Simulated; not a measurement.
**CO (triplet): trial inputs and their diagnosis**

4 inputs are run for CO (triplet) as typed; the log has to tell whether the result can be used and what must change.

Computed with an electronic-structure code, Gaussian basis. Level: the settings change from run to run.

10 further runs of the same task are left out: 4 that didn't finish, 6 set aside as unsound or not needed. Runs told in other sessions of the task aren't counted.

## 1. The system

The geometry is a PBE0/def2-TZVP stationary point (not a proven minimum).

2 atoms, charge 0, spin multiplicity 3.

Atoms are counted from 1 here; the program's logs count them from 0.

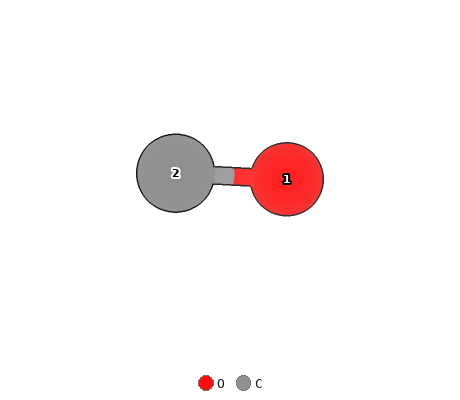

The structure; oxygen red, carbon grey; atoms are numbered from 1 in the order of the file.

As a file:

```xyz
2
charge 0, multiplicity 3
O     0.00000    0.00000    0.00000
C     0.00000    0.00000    1.19553
```

## 2. Input 1

in.yaml reads:

```yaml
crystal:
  periodic: [false, false, false]
  atoms:
    - {symbol: O, position_ang: [0.000000, 0.000000, 0.000000]}
    - {symbol: C, position_ang: [0.000000, 0.000000, 1.195530]}
basis:
  gaussian: {orbitals: 6-31G}
magnetization: {spin_polarized: false, initial_magnetization: 2}
correlation: {active_space: {ras: {orbitals: [6, 2, 10], electrons: 15, max_holes: 2, max_particles: 2}, fixed_orbitals: true}}
```

The run is started by

```
dft run in.yaml --threads 1 --pin off --events-out ev --progress --plain --max-ram 2393MiB
```

Output:

```text
Functional definition: HF
  name "HF"
  cite "Fock, Z. Phys. 61, 126 (1930) doi:10.1007/BF01340294"
  parent pbe
  exchange = exact_x
  correlation = 0
203 factors; integrals over basis functions are off by at most 2.0e-4 eV
mean field evaluation 1: about -3058.7902 eV, gradient 2.3e1 eV
mean field evaluation 2: about -3058.8012 eV, gradient 2.3e1 eV
mean field evaluation 4: about -3060.6015 eV, gradient 5.1e0 eV
mean field evaluation 8: about -3060.8345 eV, gradient 3.6e-1 eV
mean field evaluation 16: about -3056.0487 eV, gradient 3.9e1 eV
mean field evaluation 32: about -3059.1776 eV, gradient 1.9e-5 eV
mean field evaluation 64: about -3059.1786 eV, gradient 1.4e-1 eV
mean field -3060.83716266 eV, -112.4836910179 hartree, gradient 1.9e-6 eV, S^2 2.000000; 7 other end points of the search recorded, 0 dependent functions left out
reference -3060.83716266 eV, -112.4836910179 hartree; 8, 6 occupied and 10, 12 virtual orbitals, 203 factors
Error: 15 electrons in 18 orbitals form no window around the highest filled level of the reference
```

Wall time 0.18 s (1 thread of Arm Neoverse V1, shared host).

Diagnosis: The run stopped with an error. The electron count of the restricted space is wrong. To mend it, count the correlated electrons again.

## 3. Input 2

in.yaml reads:

```yaml
crystal:
  periodic: [false, false, false]
  atoms:
    - {symbol: O, position_ang: [0.000000, 0.000000, 0.000000]}
    - {symbol: C, position_ang: [0.000000, 0.000000, 1.195530]}
basis:
  gaussian: {orbitals: STO-3G}
magnetization: {spin_polarized: false, initial_magnetization: 2}
correlation: {method: fic_mrcisd_q, electrons: outside_noble_gas, active_space: {window: {electrons: 4, orbitals: 4}, places: [1, 2]}}
accuracy: high
```

Launched as before.

Output:

```text
Error: invalid value for `correlation.active_space`: name one of window, places and ras
```

Run time: 0.03 s. Hardware: 1 thread of Arm Neoverse V1, shared host.

**Diagnosis.** The run was refused. The active space is defined twice. Cure: keep one definition.

## 4. Input 3

in.yaml reads:

```yaml
crystal:
  periodic: [false, false, false]
  atoms:
    - {symbol: O, position_ang: [0.000000, 0.000000, 0.000000]}
    - {symbol: C, position_ang: [0.000000, 0.000000, 1.195530]}
basis:
  gaussian: {orbitals: def2-SVP}
magnetization: {spin_polarized: false, initial_magnetization: 2}
correlation: {method: full_ci, electrons: all}
```

Launched as before.

Output:

```text
Error: YAML parse error: error: line 9 column 23: unknown variant `full_ci`, expected one of mp2, rpa, ccsd, ccsd_t, bccd, bccd_t, ccsdt, ccsdt_q, ccsdt_q_b, ccsdtq, fci, sc_nevpt2, fic_nevpt4_sd, fic_mrcisd_q, fic_mrcisd_q_relaxed
 --> <input>:9:23
  |
7 |   gaussian: {orbitals: def2-SVP}
8 | magnetization: {spin_polarized: false, initial_magnetization: 2}
9 | correlation: {method: full_ci, electrons: all}
  |                       ^ unknown variant `full_ci`, expected one of mp2, rpa, ccsd, ccsd_t, bccd, bccd_t, ccsdt, ccsdt_q, ccsdt_q_b, ccsdtq, fci, sc_nevpt2, fic_nevpt4_sd, fic_mrcisd_q, fic_mrcisd_q_relaxed
```

It took 0.03 s on 1 thread of Arm Neoverse V1, shared host.

**Diagnosis.** The run was refused. The method's name isn't one that the program knows. Cure: name one from the list in the message.

## 5. Input 4

in.yaml reads:

```yaml
crystal:
  periodic: [false, false, false]
  atoms:
    - {symbol: O, position_ang: [0.000000, 0.000000, 0.000000]}
    - {symbol: C, position_ang: [0.000000, 0.000000, 1.195530]}
basis:
  gaussian: {orbitals: "6-31G*"}
magnetization: {spin_polarized: false, initial_magnetization: 2}
hamiltonian: {xc: {name: PBE}, pseudopotentials: {relativity: none}}
correlation: {method: mp2, frozen_orbitals: {O: 20}}
```

Launched as before.

Output:

```text
Functional definition: PBE
  name "PBE"
  cite "Perdew, Burke & Ernzerhof, Phys. Rev. Lett. 77, 3865 (1996) doi:10.1103/PhysRevLett.77.3865"
  parent pbe
  parameter kappa = 0.804
  parameter beta = 0.06672455060314922
  exchange = pbe_x(kappa = kappa, mu = beta*pi^2/3)
  correlation = pbe_c(beta = beta)
Error: "frozen_orbitals" has no count for C
```

It took 0.06 s on 1 thread of Arm Neoverse V1, shared host.

Diagnosis: The run was refused. The frozen-orbital counts are incomplete or too large. To mend it, leave frozen_orbitals out, or give each element a count that its core has.

## 6. Summary

| input | level | ended | cause | time |
| --- | --- | --- | --- | --- |
| 1 | CISD/6-31G | stopped by an error | the electron count of the restricted space is wrong | 0.18 s |
| 2 | MRCISD+Q(4,4)/STO-3G | refused | the active space is defined twice | 0.03 s |
| 3 | 'full_ci'/def2-SVP | refused | the method's name isn't one that the program knows | 0.03 s |
| 4 | MP2/6-31G* | refused | the frozen-orbital counts are incomplete or too large | 0.06 s |

1 stopped by an error, 3 refused.
